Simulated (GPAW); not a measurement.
## MgH2O2: what the settings do to the optical spectrum

How far do the settings move the optical read-outs of MgH2O2?

Calculated with GPAW 26.7.0; DFT, RPBE, plane-wave PAW (GPAW data sets), scalar-relativistic, RPA, optical limit.

## Step 1: The starting structure

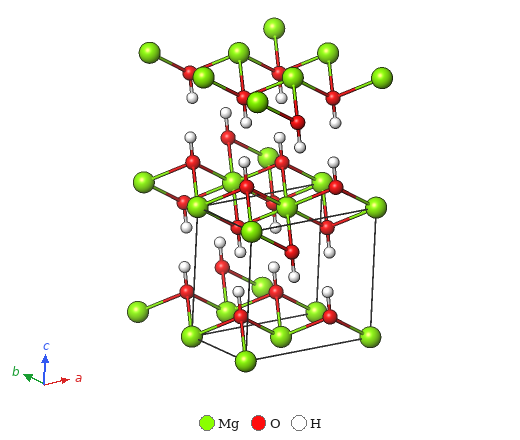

The cell as given, slightly off an axis (magnesium green, oxygen red, hydrogen white). 1×2×2 cells are drawn. This picture shows the conventional cell, with its axes. Some periodic images of atoms are drawn too.

Structure file:

```cif
data_structure
_symmetry_space_group_name_H-M 'P 1'
_symmetry_Int_Tables_number 1
_cell_length_a 3.1480
_cell_length_b 3.1480
_cell_length_c 4.7790
_cell_angle_alpha 90.000
_cell_angle_beta 90.000
_cell_angle_gamma 60.000
_cell_volume 41.01
loop_
_atom_site_label
_atom_site_type_symbol
_atom_site_fract_x
_atom_site_fract_y
_atom_site_fract_z
_atom_site_occupancy
Mg1 Mg 0.00000 0.00000 0.00000 1
O2 O 0.66670 0.66670 0.21870 1
O3 O 0.33330 0.33330 0.78130 1
H4 H 0.63840 0.63840 0.41610 1
H5 H 0.36160 0.36160 0.58390 1
```

## Step 2: Ground state

The self-consistent density comes first; it also tells whether there is a gap, which decides the occupations and the need for a Drude term.

This step: DFT, RPBE, plane-wave PAW (GPAW data sets), scalar-relativistic, ground state (GPAW 26.7.0).

gs.py

```python
from ase import Atoms
from ase.dft.bandgap import bandgap
from gpaw import GPAW, PW, FermiDirac

atoms = Atoms(['Mg', 'O', 'O', 'H', 'H'],
              cell=[[2.726247971100, -1.574000000000, 0.000000000000],
                    [2.726247971100, 1.574000000000, 0.000000000000],
                    [0.000000000000, 0.000000000000, 4.779000000000]],
              scaled_positions=[[0.000000000000, 0.000000000000, 0.000000000000],
                                [0.666700000000, 0.666700000000, 0.218700000000],
                                [0.333300000000, 0.333300000000, 0.781300000000],
                                [0.638400000000, 0.638400000000, 0.416100000000],
                                [0.361600000000, 0.361600000000, 0.583900000000]],
              pbc=[True, True, True])
atoms.calc = GPAW(mode=PW(400), xc='RPBE', kpts={'size': (8, 8, 5), 'gamma': True},
                  occupations=FermiDirac(0.05), maxiter=150, txt='gs.txt')
print('energy (eV)', atoms.get_potential_energy())
print('Fermi level (eV)', atoms.calc.get_fermi_level())
print('valence electrons', atoms.calc.get_number_of_electrons())
print('gap (eV)', bandgap(atoms.calc, output=None)[0])
print('direct gap (eV)', bandgap(atoms.calc, direct=True, output=None)[0])
atoms.calc.write('gs.gpw')
```

On the command line:

```
$ OMP_NUM_THREADS=1 python gs.py
```

Numbers of over 12 decimals in the logs are rounded to 6 here.

Output:

```text
__  _  _
 | _ |_)|_||  |
 |__||  | ||/\| - 26.7.0

Versions:
  Python: 3.12.14
  ASE:    3.29.0
  Numpy:  2.5.5
  Scipy:  1.18.1
  Libxc:  7.0.0

Input parameters:
  mode=PW(ecut=400.0),
  kpts=MonkhorstPack(size=(8, 8, 5), gamma=True),
  maxiter=150,
  occupations=Occupations(name='fermi-dirac', width=0.05, fixmagmom=False),
  xc=XC(name='RPBE')

Diagonalizing LCAO Hamiltonian
Converting LCAO to pw mode

           O
[...]
|          4 |       -17.061 |     2.000 |
|          5 |       -15.965 |     2.000 |
[...]
|         16 |        18.784 |     0.000 |
|         17 |        18.856 |     0.000 |

Gap: 4.429 eV
Transition (v -> c):
  (s=0, k=0, n=11, [0.00, 0.00, 0.00]) -> (s=0, k=0, n=12, [0.00, 0.00, 0.00])
No difference between direct/indirect transitions

--- standard output ---
energy (eV) -22.325892
Fermi level (eV) 2.553284
valence electrons 24.0
gap (eV) 4.429258
direct gap (eV) 4.429258
[key lines of the parts left out:]
Converged in 10 steps
Free energy:     -22.325892
dipole moment: (-7.775420, -0.000000, -6.814995)  # |e|*Ang
```

It took 18 s on 1 thread of Arm Neoverse V2, shared host; peak memory 0.18 GiB.

Read-outs, printed or worked out from the files:

```
energy                 : -22.33 eV
Fermi energy           : 2.553 eV
gap on the k-mesh      : 4.429 eV
direct gap on the mesh : 4.429 eV
electrons              : 24
```

There is a gap, 4.43 eV on this mesh (points off the mesh can give less), so no carriers' term is needed.

## Step 3: Bands for the response

The response needs many more empty bands than the density does.

This step: DFT, RPBE, plane-wave PAW (GPAW data sets), scalar-relativistic, bands at fixed density (GPAW 26.7.0).

nscf.py

```python
from ase.dft.bandgap import bandgap
from gpaw import GPAW, FermiDirac

calc = GPAW('gs.gpw').fixed_density(kpts={'size': (10, 10, 6), 'gamma': True}, nbands=35, convergence={'bands': 29},
                                    occupations=FermiDirac(0.001), txt='nscf.txt')
print('gap (eV)', bandgap(calc, output=None)[0])
print('direct gap (eV)', bandgap(calc, direct=True, output=None)[0])
print('top band over the Fermi level (eV)', min(calc.get_eigenvalues(kpt=k)[28] for k in range(len(calc.get_ibz_k_points()))) - calc.get_fermi_level())
calc.write('full.gpw', mode='all')
```

On the command line:

```
$ OMP_NUM_THREADS=1 python nscf.py
```

Output:

```text
Diagonalizing LCAO Hamiltonian
Converting LCAO to pw mode
convergence criteria:
- Maximum integral of absolute [eigenst]ate change: 4e-08 eV^2 / valence electron
maximum number of iterations: 150

SCF iterations
|iter     |      energy | eigst |  dens |
|iter:   1||             | +2.82 |       |
|iter:   2||             | +1.63 |       |
|iter:   3||             | +0.22 |       |
[...]
|iter:   9||             | -6.14 |       |
|iter:  10||             | -6.91 |       |
|iter:  11||             | -7.53c|       |
SCF steps: 11
  __  _  _
 | _ |_)|_||  |
 |__||  | ||/\| - 26.7.0

Versions:
  Python: 3.12.14
  ASE:    3.29.0
  Numpy:  2.5.5
  Scipy:  1.18.1
  Libxc:  7.0.0

Input parameters:
  mode=PW(ecut=400.0),
  convergence={'bands': 29},
  gpts=array([15, 15, 24]),
  kpts=MonkhorstPack(size=(10, 10, 6), gamma=True),
  maxiter=150,
  nbands=35,
  occupations=Occupations(name='fermi-dirac', width=0.001, fixmagmom=False),
  parallel={},
  xc=XC(name='RPBE')

--- standard output ---
gap (eV) 4.429258
direct gap (eV) 4.429258
top band over the Fermi level (eV) 25.157523
```

Wall time 64 s (1 thread); peak memory 0.26 GiB.

## Step 4: Dielectric function, RPA

Local fields let the induced charge screen the field inside the cell, which as a rule lowers ε, most along directions where the density is uneven.

This step: DFT, RPBE, plane-wave PAW (GPAW data sets), scalar-relativistic, RPA, optical limit (GPAW 26.7.0).

df.py

```python
from gpaw.response.df import DielectricFunction

df = DielectricFunction('full.gpw', frequencies={'type': 'nonlinear', 'domega0': 0.03, 'omega2': 8},
                        ecut=50,
                        eta=0.05,
                        nbands=29,
                        txt='df.txt')
for direction in ['x', 'y', 'z']:
    df.get_dielectric_function(xc='RPA', direction=direction, filename=f'df_{direction}.csv')
```

On the command line:

```
$ OMP_NUM_THREADS=1 python df.py
```

Output:

```text
Using integrator: PointIntegrator
NonLinearFrequencyDescriptor(from 0.000 to 104.051 eV, 544 points)
Nonperiodic BCs:  [False False False]
Using integrator: PointIntegrator
NonLinearFrequencyDescriptor(from 0.000 to 104.051 eV, 544 points)
Nonperiodic BCs:  [False False False]

Calculating chi0 body with:
    Ground state adapter containing:
    Number of spins: 1
    Number of kpoints: 600
    Number of irreducible kpoints: 172
    Number of completely occupied states: 12
    Number of partially occupied states: 12

    Linear response parametrization:
    q_c: [0.0, 0.0, 0.0]
[...]
Calculating chi0 optical extensions with:
    Ground state adapter containing:
    Number of spins: 1
    Number of kpoints: 600
    Number of irreducible kpoints: 172
    Number of completely occupied states: 12
    Number of partially occupied states: 12

    Linear response parametrization:
    Number of frequency points: 544
    Planewave cutoff: 50.0
    Number of bands: 29
    Number of planewaves: 35
    Broadening (eta): 0.05
Integrating chi0 head and wings.

Symmetries of q_c:
    Direct symmetries (Uq -> q): 4
    Indirect symmetries (TUq -> q): 0
In total 4 allowed symmetries.

172 groups of equivalent kpoints. 71.333333% reduction.

Integral kind: spectral function wings
```

Run time: 9.5 s. Hardware: 1 thread; peak memory 0.26 GiB.

Read-outs, printed or worked out from the files:

```
electronic dielectric constant ε∞, mean over x, y and z (by symmetry where fewer were run) : 2.425
```

The Im ε has structure finer than the step of the table below, so its rows give means over 1 eV, whole bins alone (the curve runs from 0 to 15.0 eV). Peaks (eV: height): E ∥ x 6.9: 1.86, 7.9: 1.81, 10.7: 2.14, 11.6: 1.81, 12.7: 2.73, 13.6: 2.68, 14.5: 2.01; E ∥ y 5.2: 1.63, 7.9: 1.64, 9.8: 1.76, 10.7: 2.16, 12.7: 2.77, 13.6: 2.09, 14.8: 1.82; E ∥ z 8.5: 1.83, 9.5: 2.21, 10.4: 2.69, 12.1: 2.89, 12.9: 3.45, 13.6: 3.49.

Sum at mesh points, not converged in k; values under the direct gap are tails of Lorentzian lines. Im ε against photon energy; means over each step:

```tsv
photon energy (eV)	E ∥ x	E ∥ y	E ∥ z
1	0.00171	0.00161	9.5e-4
2	0.00397	0.00375	0.00202
3	0.00835	0.00786	0.00344
4	0.0764	0.0680	0.00724
5	0.691	0.665	0.0472
6	0.919	0.891	0.103
7	1.21	1.10	0.303
8	1.08	0.892	0.704
9	1.22	1.07	1.35
10	1.28	1.29	2.01
11	1.50	1.54	2.06
12	1.92	2.15	2.47
13	2.19	2.06	2.95
14	2.00	1.68	2.50
```

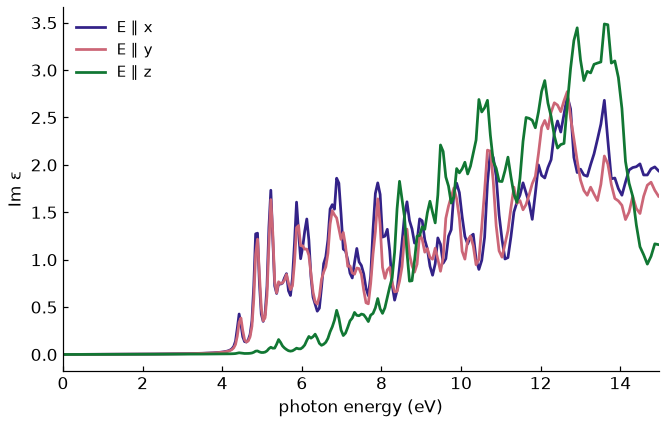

Im ε, plotted against photon energy.

## Step 5: Fewer bands

Against step 4, at the same geometry, the band count changes.

How many empty bands does the window need?

df.py: that of step 4 with these lines changed.

```diff
@@ -5,5 +5,5 @@
                         eta=0.05,
-                        nbands=29,
+                        nbands=17,
                         txt='df.txt')
-for direction in ['x', 'y', 'z']:
+for direction in ['x']:
     df.get_dielectric_function(xc='RPA', direction=direction, filename=f'df_{direction}.csv')
```

On the command line:

```
$ OMP_NUM_THREADS=1 python df.py
```

Output:

```text
Using integrator: PointIntegrator
NonLinearFrequencyDescriptor(from 0.000 to 89.957 eV, 531 points)
Nonperiodic BCs:  [False False False]
Using integrator: PointIntegrator
NonLinearFrequencyDescriptor(from 0.000 to 89.957 eV, 531 points)
Nonperiodic BCs:  [False False False]

Calculating chi0 body with:
    Ground state adapter containing:
    Number of spins: 1
    Number of kpoints: 600
    Number of irreducible kpoints: 172
    Number of completely occupied states: 12
    Number of partially occupied states: 12

    Linear response parametrization:
    q_c: [0.0, 0.0, 0.0]
[...]
Calculating chi0 optical extensions with:
    Ground state adapter containing:
    Number of spins: 1
    Number of kpoints: 600
    Number of irreducible kpoints: 172
    Number of completely occupied states: 12
    Number of partially occupied states: 12

    Linear response parametrization:
    Number of frequency points: 531
    Planewave cutoff: 50.0
    Number of bands: 17
    Number of planewaves: 35
    Broadening (eta): 0.05
Integrating chi0 head and wings.

Symmetries of q_c:
    Direct symmetries (Uq -> q): 4
    Indirect symmetries (TUq -> q): 0
In total 4 allowed symmetries.

172 groups of equivalent kpoints. 71.333333% reduction.

Integral kind: spectral function wings
```

The job ended after 5.5 s (1 thread; peak memory 0.26 GiB).

Read-outs, printed or worked out from the files:

* electronic dielectric constant ε∞ along x: 2.188

The runs together. Im ε against photon energy; read off at these points:

```tsv
photon energy (eV)	base run	fewer bands
0.0	0	0
1.0	0.00169	0.00163
2.0	0.00390	0.00380
3.0	0.00803	0.00784
4.0	0.0257	0.0252
5.0	0.396	0.390
6.0	1.08	1.07
6.9	1.84	1.82
7.0	1.38	1.37
8.0	1.44	1.43
9.0	1.42	-
10.0	1.55	-
10.7	1.98	-
11.0	1.31	-
12.0	1.92	-
12.7	2.67	-
13.0	1.95	-
13.6	2.68	-
14.0	1.71	-
14.5	2.00	-
```

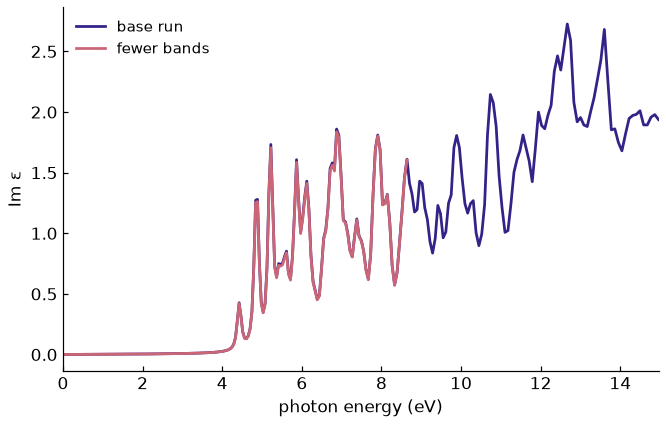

Im ε against photon energy.

ε∞ along x goes from 2.45 to 2.19, at about the same cost with the bands' step included (this step alone took 5.5 s, against 9.5 s). The two runs hold different numbers of directions, so their times don't compare closely.

## Step 6: Bootstrap kernel with scissors of 0.5 eV

The bootstrap kernel takes its long-range strength from the dielectric function itself, with no typed parameter.

This step: DFT, RPBE, plane-wave PAW (GPAW data sets), scalar-relativistic, linear-response TDDFT with the bootstrap kernel, optical limit (GPAW 26.7.0).

df.py

```python
from gpaw.response.df import DielectricFunction

df = DielectricFunction('full.gpw', frequencies={'type': 'nonlinear', 'domega0': 0.03, 'omega2': 8},
                        ecut=50,
                        eta=0.05,
                        nbands=29,
                        eshift=0.5,
                        txt='df.txt')
for direction in ['x']:
    df.get_dielectric_function(xc='Bootstrap', direction=direction, filename=f'df_{direction}.csv')
```

On the command line:

```
$ OMP_NUM_THREADS=1 python df.py
```

Output:

```text
Using integrator: PointIntegrator
NonLinearFrequencyDescriptor(from 0.000 to 104.051 eV, 544 points)
Nonperiodic BCs:  [False False False]
Using integrator: PointIntegrator
NonLinearFrequencyDescriptor(from 0.000 to 104.051 eV, 544 points)
Nonperiodic BCs:  [False False False]

Calculating chi0 body with:
    Ground state adapter containing:
    Number of spins: 1
    Number of kpoints: 600
    Number of irreducible kpoints: 172
    Number of completely occupied states: 12
    Number of partially occupied states: 12

    Linear response parametrization:
    q_c: [0.0, 0.0, 0.0]
[...]
Calculating chi0 optical extensions with:
    Ground state adapter containing:
    Number of spins: 1
    Number of kpoints: 600
    Number of irreducible kpoints: 172
    Number of completely occupied states: 12
    Number of partially occupied states: 12

    Linear response parametrization:
    Number of frequency points: 544
    Planewave cutoff: 50.0
    Number of bands: 29
    Number of planewaves: 35
    Broadening (eta): 0.05
Integrating chi0 head and wings.

Symmetries of q_c:
    Direct symmetries (Uq -> q): 4
    Indirect symmetries (TUq -> q): 0
In total 4 allowed symmetries.

172 groups of equivalent kpoints. 71.333333% reduction.

Integral kind: spectral function wings
```

Elapsed: 9.4 s, on 1 thread; peak memory 0.26 GiB.

Numbers from this step:

```
electronic dielectric constant ε∞ along x : 3.043
```

The Im ε has structure finer than the step of the table below, so its rows give means over 1 eV, whole bins alone (the curve runs from 0 to 15.0 eV). Peaks (eV: height): base run 6.9: 1.86, 7.9: 1.81, 10.7: 2.14, 11.6: 1.81, 12.7: 2.73, 13.6: 2.68, 14.5: 2.01; bootstrap kernel with scissors of 0.5 eV 5.3: 4.89, 5.7: 5.19, 6.3: 3.97, 7.2: 3.89, 8.3: 3.67, 10.3: 3.33, 11.2: 3.89.

The runs together. Table of Im ε by photon energy; means over each step:

```tsv
photon energy (eV)	base run	bootstrap kernel with scissors of 0.5 eV
1	0.00171	0.00297
2	0.00397	0.00690
3	0.00835	0.0140
4	0.0764	0.0378
5	0.691	1.17
6	0.919	2.54
7	1.21	2.50
8	1.08	2.12
9	1.22	2.11
10	1.28	2.27
11	1.50	2.39
12	1.92	2.66
13	2.19	2.67
14	2.00	1.97
```

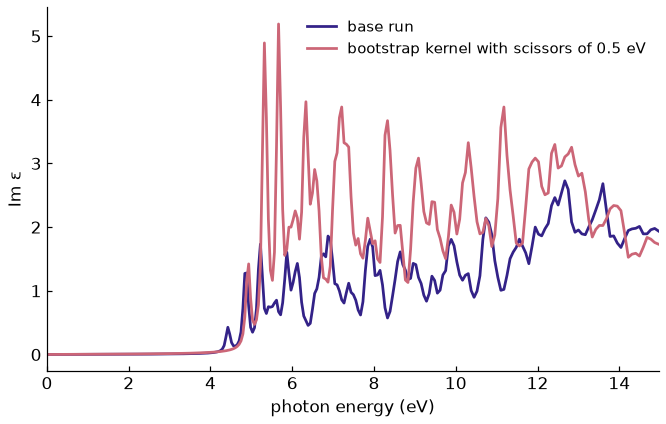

Im ε against photon energy.

ε∞ along x goes from 2.45 to 3.04, at about the same cost with the bands' step included (this step alone took 9.4 s, against 9.5 s). Kernel and scissors change together here, so their effects are mixed. The two runs hold different numbers of directions, so their times don't compare closely.

## Step 7: A changed input

In this try the input is made faulty on purpose, to show what that does.

This step: DFT, RPBE, plane-wave PAW (GPAW data sets), scalar-relativistic, RPA, optical limit (GPAW 26.7.0).

df.py

```python
from gpaw.response.df import DielectricFunction

df = DielectricFunction('full.gpw', frequencies={'type': 'nonlinear', 'domega0': 0.03, 'omega2': 8},
                        ecut=50,
                        eta=0.05,
                        nbands=13,
                        txt='df.txt')
for direction in ['x']:
    df.get_dielectric_function(xc='RPA', direction=direction, filename=f'df_{direction}.csv')
```

On the command line:

```
$ OMP_NUM_THREADS=1 python df.py
```

Output:

```text
Using integrator: PointIntegrator
NonLinearFrequencyDescriptor(from 0.000 to 81.948 eV, 522 points)
Nonperiodic BCs:  [False False False]
Using integrator: PointIntegrator
NonLinearFrequencyDescriptor(from 0.000 to 81.948 eV, 522 points)
Nonperiodic BCs:  [False False False]

Calculating chi0 body with:
    Ground state adapter containing:
    Number of spins: 1
    Number of kpoints: 600
    Number of irreducible kpoints: 172
    Number of completely occupied states: 12
    Number of partially occupied states: 12

    Linear response parametrization:
    q_c: [0.0, 0.0, 0.0]
    Number of frequency points: 522
    Planewave cutoff: 50.0
    Number of bands: 13
    Number of planewaves: 35
    Broadening (eta): 0.05

Integrating chi0 body.

Symmetries of q_c:
    Direct symmetries (Uq -> q): 4
    Indirect symmetries (TUq -> q): 0
In total 4 allowed symmetries.

172 groups of equivalent kpoints. 71.333333% reduction.

Integral kind: spectral function

Calculating chi0 optical extensions with:
    Ground state adapter containing:
    Number of spins: 1
    Number of kpoints: 600
    Number of irreducible kpoints: 172
    Number of completely occupied states: 12
    Number of partially occupied states: 12

    Linear response parametrization:
    Number of frequency points: 522
    Planewave cutoff: 50.0
    Number of bands: 13
    Number of planewaves: 35
    Broadening (eta): 0.05
Integrating chi0 head and wings.

Symmetries of q_c:
    Direct symmetries (Uq -> q): 4
    Indirect symmetries (TUq -> q): 0
In total 4 allowed symmetries.

172 groups of equivalent kpoints. 71.333333% reduction.

Integral kind: spectral function wings
```

Wall time 4 s (1 thread); peak memory 0.26 GiB.

The run finished. A setting was moved off its sound value on purpose, so it serves as a test and not as the result.

The fault put into the input: too few bands in the response.

The cure is to go back to the base run's input.

ε∞ along x goes from 2.45 to 1.51, at about the same cost with the bands' step included (this step alone took 4 s, against 9.5 s).

[end of part 1 of 2]

[Machine, clock and banner lines and Python warnings are left out of the logs.]

[Logs are printed without paths, hosts, clocks, repeated set-up lines and the standing remarks that a program may print on its own settings, such as how far it seeks lower states.]

[Hosts, paths, dates, database ids (printed as entryN), source tags and the programs' standing remarks are cut or masked in the printed files.]
